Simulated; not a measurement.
# MgTe: second-harmonic generation and kin

How strongly does MgTe double the frequency of light?

Main program and level: unnamed code; DFT, PBE, plane-wave PAW, default files, scalar-relativistic, independent-particle optical response without local fields.

## Step 1: Set-up

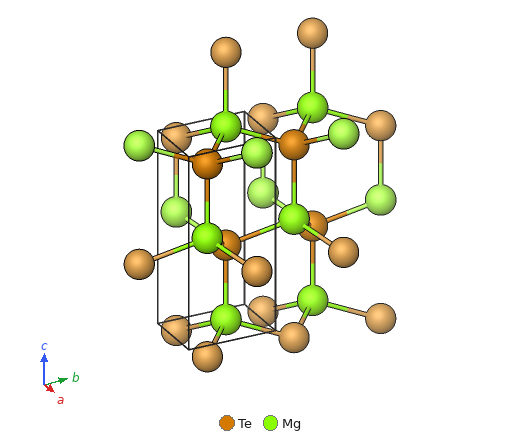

Start, viewed slightly off an axis; tellurium orange, magnesium green. 1×2×1 cells are drawn. Some periodic images of atoms are drawn too.

## Step 2: Ground state and bands

First the ground state: is it a metal or has it a gap?

This step: DFT, PBE, plane-wave PAW, default files, scalar-relativistic, ground state.

Contents of input.yaml:

```yaml
crystal:
  lattice:
    - [4.52, 0.0, 0.0]
    - [-2.26, 3.9144348251, 0.0]
    - [0.0, 0.0, 7.33]
  atoms:
    - { symbol: Te, position: [0.6666666667, 0.3333333333, 0.885] }
    - { symbol: Te, position: [0.3333333333, 0.6666666667, 0.385] }
    - { symbol: Mg, position: [0.6666666667, 0.3333333333, 0.5] }
    - { symbol: Mg, position: [0.3333333333, 0.6666666667, 0.0] }
kpoints:
  mp_grid: { grid: [6, 6, 3] }
  band_path:
    path:
      - [[0.0, 0.0, 0.0], [0.5, 0.0, 0.0], [0.33333333, 0.33333333, 0.0], [0.0, 0.0, 0.0], [0.0, 0.0, 0.5], [0.5, 0.0, 0.5], [0.33333333, 0.33333333, 0.5], [0.0, 0.0, 0.5]]
      - [[0.5, 0.0, 0.5], [0.5, 0.0, 0.0]]
      - [[0.33333333, 0.33333333, 0.0], [0.33333333, 0.33333333, 0.5]]
    npoints: 6
scf:
  occupations: { method: fermi_dirac, width: 0.05 }
  n_extra_bands: 8
hamiltonian:
  xc: pbe
  pseudopotentials: { kind: paw }
output:
  forces: true
  stress: true
  populations: true
  write_bands: true
  write_density: true
  write_potential: true
  elf: true
  volumetric_format: npy
```

Run with:

```console
$ dft run input.yaml --threads 4 --pin off --max-ram 8192MiB --backend cpu --events-out ev --progress --plain --runs-dir out
```

Numbers of over 12 decimals in the logs are rounded to 6 here.

What it wrote:

```text
[...]
Crystal: 4 atoms, lattice volume = 129.691 Å³
Basis set: ecut = 420 eV, 2539 PW (Γ), exchange–correlation on 64×64×100 points (8 copies of the dense FFT grid, shifted against one another)
Bands: 34, of which v1, the nominal top of the filled ones, is band 26 counted from 1 (25 counted from 0)
[...]
Space group: P63mc (ITA 186), of the structure as read, at distance tolerance 5.1e-5 Å
k-points: 14 of 108 (time reversal used)
[...]
preconditioner: auto → Resta (q_TF=auto, 2.343 Å⁻¹)  ε∞=3.0  [insulator: Δε(μ)=2.552 eV  Ē_g=9.287 eV  σ=0.050 eV  W_gap=1.00  n_scr=22 (ndim 8)  ℏωp=13.0 eV  f_vac=0.097  D(μ)=0.00/eV (n_scr^D=0)  ε∞_Penn≈3.0]
[...]
SCF 1 converged in 6 iterations: F = -17810.976780 eV  dr2 = 2.22e-8
[...]
SCF converged after 6 iterations
Free energy (F): -17810.976780 eV
[...]
Fermi energy:    6.110065 eV
[...]
```

Run time: 3.4 s. Hardware: 4 threads of AMD EPYC 7R13 (Zen 3), shared host; peak memory 0.55 GiB; 13 s of CPU time.

Read-outs, printed or worked out from the files:

* free energy: -17810.9768 eV
* Fermi energy: 6.110 eV
* gap by band count: 2.561 eV
* electrons: 52
* symmetry operations: 12
* pressure: 2.414 GPa
* gap on the k-mesh: 2.561 eV
* volume: 129.7 Å³
* gap on the path: 2.561 eV
* least direct gap on the path: 2.561 eV

There is a gap, 2.56 eV on the path. The cell is left with a pressure of 2.4 GPa and forces up to 0.23 eV/Å, as it stands unrelaxed at this level.

## Step 3: Spectrum

The spectrum is a sum over vertical transitions between filled and empty bands at the fixed density, so many empty bands are needed.

This step: DFT, PBE, plane-wave PAW, default files, scalar-relativistic, independent-particle optical response without local fields.

input.yaml, the sections that differ from step 2:

```yaml
kpoints:
  mp_grid: { grid: [6, 6, 3] }
scf:
  occupations: { method: fixed }
output:
  optics:
    e_range: [0, 20]
    de: 0.05
    sigma: 0.1
    nscf_kmesh: { grid: [9, 9, 4] }
    bands: { spectra_wanted_up_to: 20 }
# crystal, hamiltonian: as in step 2
```

What it wrote:

```text
[...]
Crystal: 4 atoms, lattice volume = 129.691 Å³
Basis set: ecut = 420 eV, 2539 PW (Γ)
Bands: 32, of which v1, the nominal top of the filled ones, is band 26 counted from 1 (25 counted from 0)
Symmetry: 12 space group operations
[...]
k-points: 14 of 108 (time reversal used)
[...]
SCF iter   1: F=—  HF=-17810.979434 eV  |F-HF|=—  |Δ(HF+E_count)|=         —  Δρ=7.68e-4  dr2=1.44e-3  ethr=1.77e-3  ⟨swp⟩=5.0  Hψ=1768  notcnv=0  defer=51
[...]
SCF iter  10: F=-17810.976778 eV  HF=-17810.976778 eV  |F-HF|=7.28e-12  |Δ(HF+E_count)|=  5.46e-11  Δρ=2.61e-8  dr2=1.52e-12  ethr=1.00e-12  ⟨swp⟩=10.4  Hψ=2157  notcnv=0
SCF 1 converged in 10 iterations: F = -17810.976778 eV  dr2 = 1.52e-12
[...]
NSCF: frozen V_eff on 36 k-points
[...]
output.optics: what the bands over the 85 summed would add to eps1, eps2 and the energy-loss function is held between a lower and an upper bound (6 Lanczos steps). eps1, eps2 and their loss function (loss_summed_bands) are given on every row as the summed bands alone make them. Along an axis, on a row where the two bounds hold the loss function to about 1 % of the greater of itself and 0.5 % of |1/eps|, its cell (loss_completed) is given, with the completed eps1 and eps2 that it is formed of (a cell that is left empty reads nan in the table and null in the record). The two bounds hold it so along every axis on all 401 rows up to 20.000 eV. [rest of the remark cut]
SCF converged after 10 iterations
Free energy (F): -17810.976778 eV
[...]
Internal energy: -17810.976778 eV  (E = F + TS)
E sigma→0 (E₀):  -17810.976778 eV
Fermi energy:    4.819026 eV
[...]
--- Band table (eV; the first three rows and the last of 14) ---
  k-point 0: bands = [... 22 lower, 4.1667, 4.6677, 4.6677, 4.8190, 7.3804, 7.7336, 10.0365, 10.0365, ... 2 higher]
  k-point 1: bands = [... 22 lower, 4.2821, 4.2821, 4.5317, 4.5317, 8.0156, 8.2943, 10.1087, 10.1087, ... 2 higher]
  k-point 2: bands = [... 22 lower, 3.7198, 3.9259, 4.5608, 4.6789, 8.2885, 8.4615, 9.7913, 10.3419, ... 2 higher]
  k-point 13: bands = [... 22 lower, 2.4286, 2.9229, 3.9294, 3.9294, 9.0320, 9.0320, 9.1182, 10.6445, ... 2 higher]
```

Wall time 64 s (4 threads); peak memory 1.5 GiB.

Reading the cycles: dr2 is the Hartree energy of the density residual (eV), the measure of convergence; HF is the Harris–Foulkes estimate of the energy, which meets the free energy F at convergence.

Numbers from this step:

| Property | Result |
| --- | --- |
| electronic dielectric constant ε∞, mean over x, y and z (by symmetry where fewer were run) | 6.075 |
| absorption onset, first axis (α over 10⁴ cm⁻¹, or the direct gap if that lies higher) | 2.743 eV |
| main peak of Im epsilon, first axis | 4.566 eV |
| centre of weight of the strongest loss peak in the window | 14.13 eV |
| photocurrent from vertical transitions in a film 500 nm thick on a perfect mirror (two passes), AM1.5G, no front reflection, all carriers collected | 3.778 mA/cm² |
| least direct gap on the mesh | 2.561 eV |
| bands summed | 85 |
| spectra valid up to | 28.59 eV |
| program's estimate of the k-sum error in Im epsilon | 0.11 % |
| electrons in the f-sum | 28.68 |

The Im ε has structure finer than the step of the table below, so its rows give means over 1 eV, whole bins alone (the curve runs from 0 to 20 eV). Peaks (eV: height): E ∥ x or y 4.5: 21.4; E ∥ z 4.5: 19.0, 5.2: 13.2.

Im ε against photon energy; means over each step:

| photon energy (eV) | E ∥ x or y | E ∥ z |
| --- | --- | --- |
| 1 | 0 | 0 |
| 2 | 0 | 0.00199 |
| 3 | 0.586 | 0.858 |
| 4 | 7.67 | 10.2 |
| 5 | 13.2 | 11.7 |
| 6 | 8.73 | 8.15 |
| 7 | 5.30 | 5.00 |
| 8 | 2.73 | 2.70 |
| 9 | 1.45 | 1.35 |
| 10 | 0.869 | 0.906 |
| 11 | 0.531 | 0.623 |
| 12 | 0.428 | 0.458 |
| 13 | 0.458 | 0.371 |
| 14 | 0.343 | 0.328 |
| 15 | 0.341 | 0.338 |
| 16 | 0.257 | 0.252 |
| 17 | 0.196 | 0.216 |
| 18 | 0.157 | 0.169 |
| 19 | 0.130 | 0.132 |

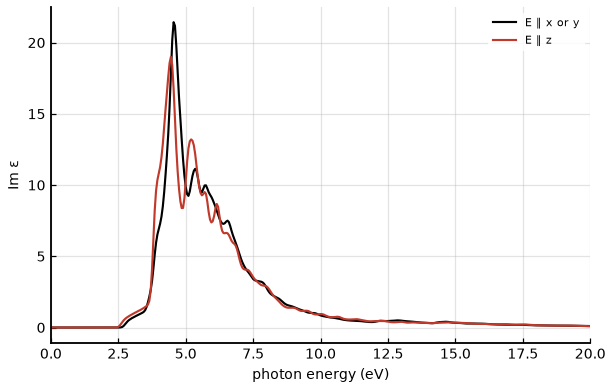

Im ε against photon energy.

## Step 4: Second-order susceptibility

The static χ(2) follows from first-order wave functions by the 2n+1 theorem, local fields included.

This step: DFT, PBE, plane-wave PAW, default files, scalar-relativistic, static second-order response by perturbation theory.

Edit input.yaml of step 3 so:

```diff
@@ -17,8 +17,3 @@
   pseudopotentials: { kind: paw }
-output:
-  optics:
-    e_range: [0, 20]
-    de: 0.05
-    sigma: 0.1
-    nscf_kmesh: { grid: [9, 9, 4] }
-    bands: { spectra_wanted_up_to: 20 }
+dielectric:
+  raman: true
```

What it wrote:

```text
[...]
Crystal: 4 atoms, lattice volume = 129.691 Å³
Basis set: ecut = 420 eV, 2539 PW (Γ), exchange–correlation on 64×64×100 points (8 copies of the dense FFT grid, shifted against one another)
Bands: 32, of which v1, the nominal top of the filled ones, is band 26 counted from 1 (25 counted from 0)
[...]
k-points: 34 of 108 (irreducible under 2 space group operations, time reversal used)
[...]
SCF 1 converged in 9 iterations: F = -17810.976780 eV  dr2 = 2.31e-11
[...]
DFPT response loops at Γ: preconditioner auto → Resta (q_TF=auto, 2.343 Å⁻¹)  ε∞=4.8 (no band partly filled); β = 1.00, the filter's whole step (`scf.mixing.beta` (0.50) is not read by the response loops at its default; to damp them type it under 1.00, their step now; it binds the ground state too); Broyden in place of MSR1
[...]
Bands: 27, of which v1, the nominal top of the filled ones, is band 26 counted from 1 (25 counted from 0)
k-points: 90
[...]
SCF 1 converged in 6 iterations: F = -17810.966998 eV  dr2 = 4.72e-11
[...]
SCF converged after 9 iterations
Free energy (F): -17810.976780 eV
[...]
Fermi energy:    4.819068 eV
[...]
ε∞ (high-frequency dielectric tensor):
[...]
solved inside a basis spanned on kpoints, on 10×10×6 k-points transformed towards the longest dipole: ε∞ is read to err by 2.1e-2, Z* by 2.1e-2 e (field_mesh: kpoints solves on kpoints); Z* is corrected for what the basis lacks
[...]
```

Wall time 5.1 min (4 threads); peak memory 2.3 GiB; 20 min of CPU time.

Read-outs, printed or worked out from the files:

* largest chi(2) component at low energy: 24.14 pm/V

Static second-order susceptibility; symmetry ties some of these components together. Chi2, by row:

```
component  χ(2) (pm/V)  d (pm/V)
      xxz        -12.5     -6.25
      yyz        -12.5     -6.25
      zzz        24.14     12.07
```

## Step 5: Results

- gap on the path: 2.56 eV
- least direct gap on the path: 2.56 eV
- electronic dielectric constant ε∞, mean over x, y and z (by symmetry where fewer were run) (independent particles): 6.08
- absorption onset, first axis (α over 10⁴ cm⁻¹, or the direct gap if that lies higher): 2.74 eV
- main peak of Im epsilon, first axis: 4.57 eV
- centre of weight of the strongest loss peak in the window, first axis: 14.1 eV
- photocurrent from vertical transitions in a film 500 nm thick on a perfect mirror (two passes), AM1.5G, no front reflection, all carriers collected: 3.78 mA/cm²
- largest chi(2) component at low energy (second-order susceptibility): 24.1 pm/V

The largest component at low energy is 24.1 pm/V. In the base spectrum excitons and phonon-assisted transitions are missing, and so are local fields; PBE gaps are as a rule too small, which pulls the onset down and ε∞ up. In the base run ε includes the program's bounded estimate of what the bands above those summed add. Spin-orbit coupling is left out although heavy atoms are present.

[Logs are printed without paths, hosts, clocks, repeated set-up lines and the standing remarks that a program may print on its own settings, such as how far it seeks lower states.]

[Hosts, paths, dates, database ids (printed as entryN), source tags and the programs' standing remarks are cut or masked in the printed files.]
